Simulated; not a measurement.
# Bi_C in SiC: formation energy and charge states

Bi on a C site (Bi_C) in SiC (P6₃mc), in a supercell of 108 atoms. The total energies were computed with r²SCAN. Formation energies are given with chemical potentials of the pure elements. For C that is the C-rich limit. Other conditions shift all charge states alike, by an amount that depends on the compounds of Bi too. Each straight piece belongs to one charge state, whose charge is the slope; dots mark the transition levels.

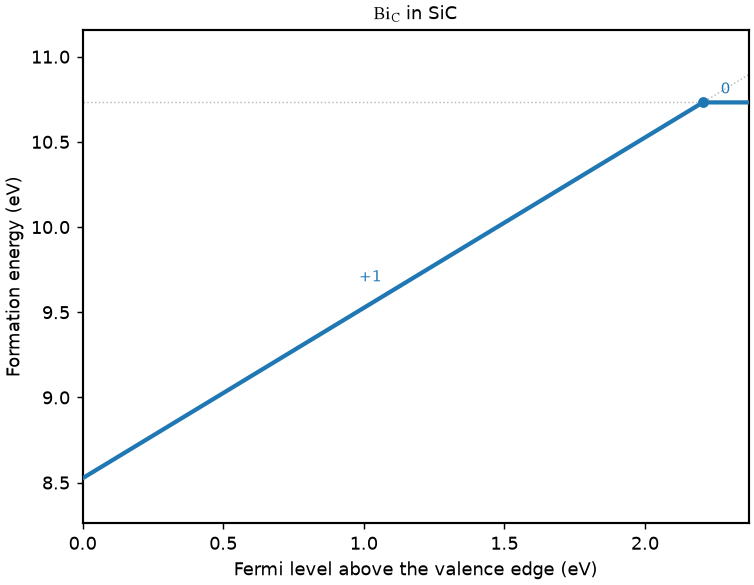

From the valence edge to the conduction edge the lowest charge state goes +1 → 0. The transition level is ε(+1/0) = 2.21 eV above the valence edge. ε(+1/0) lies so close to a band edge that a cell of 108 atoms can't tell it from a shallow level.

Charge states from +1 to −1 were run. In charge state −1 carriers would sit in a band of the host, so it is left out. The corrections for finite cell size reach 0.47 eV. The gap is 2.37 eV in r²SCAN, as a rule still less than the measured one. The chemical potential of Bi is that of the pure element; where a compound with the host's elements holds it more firmly, the true limit is lower, which raises all these energies alike and leaves the levels alone.

Wall times in the study that this comes from, which may hold more runs than are used here, all on 8 threads of Arm Neoverse V2, shared host:

| run | level | formula | atoms | charge | k-mesh | cutoff | runs | wall time |
| --- | --- | --- | --- | --- | --- | --- | --- | --- |
| relaxation of atoms | r2SCAN | Si54BiC53 | 108 | -1 | 1×1×1 | 500 eV | 1 | 2 min |
| relaxation of atoms | r2SCAN, spin-polarised | Si54BiC53 | 108 | 0 | 1×1×1 | 500 eV | 1 | 5 min |
| relaxation of atoms | r2SCAN | Si54BiC53 | 108 | +1 | 1×1×1 | 500 eV | 1 | 94 s |
| relaxation of atoms | r2SCAN, spin-polarised | Si54BiC53 | 108 | -1 | 1×1×1 | 500 eV | 1 | 4.4 min |
| relaxation of atoms and bands | r2SCAN | SiC | 12 | 0 | 3×3×1 | 500 eV | 1 | 30 s |
| SCF, from a saved state | r2SCAN | Si54BiC53 | 108 | -1 | 2×2×2 | 500 eV | 1 | 1.7 min |
| SCF, from a saved state | r2SCAN, spin-polarised | Si54BiC53 | 108 | 0 | 2×2×2 | 500 eV | 3 | 3.7 to 3.8 min each |
| SCF and fields at the nuclei, from a saved state | r2SCAN, spin-polarised | Si54BiC53 | 108 | 0 | 2×2×2 | 500 eV | 1 | 4.2 min |
| SCF, from a saved state | r2SCAN | Si54BiC53 | 108 | +1 | 2×2×2 | 500 eV | 1 | 95 s |
| SCF and fields at the nuclei, from a saved state | r2SCAN, spin-polarised | Si54BiC53 | 108 | -1 | 2×2×2 | 500 eV | 1 | 3.9 min |
| SCF and bands | r2SCAN | SiC | 12 | 0 | 6×6×2 | 500 eV | 1 | 28 s |
| place-levels (post-processing) | r2SCAN | Si54BiC53 | 108 | 0 | – | – | 1 | 0.49 s |

Each time is that of one step. Some steps read the files of earlier runs, which need not all be listed here.
